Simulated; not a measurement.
# The band structure of MoS₂, by element

A single layer of MoS₂ with a hexagonal cell, 3.1 Å from its lowest to its highest nuclei, with a = 3.169 Å in the plane. Calculated with the PBE functional and spin–orbit coupling (a plane-wave cutoff of 420 eV and 12 × 12 × 1 k-points). The size of the dots shows how much of each state lies on each element, as shares of the weight projected on atoms.

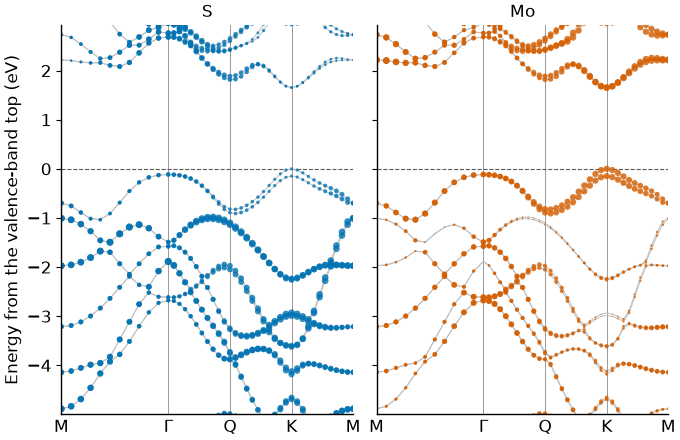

At the valence-band top, at K, 81 % of the weight lies on Mo and 19 % on S. At the conduction-band bottom, at K, 86 % of the weight lies on Mo and 14 % on S. Both band edges lie at K on this path. The gap is 1.65 eV and direct on this path, to within 0.01 eV. PBE as a rule gives too small a gap, so the measured one is probably larger.

Cost of the run (SCF and bands, PBE, spin-orbit, MoS2, 3 atoms, k-mesh 12×12×1, cutoff 420 eV): 43 s of wall time on 4 threads of Intel Xeon at 2.50GHz (Skylake/Cascade Lake), shared host.
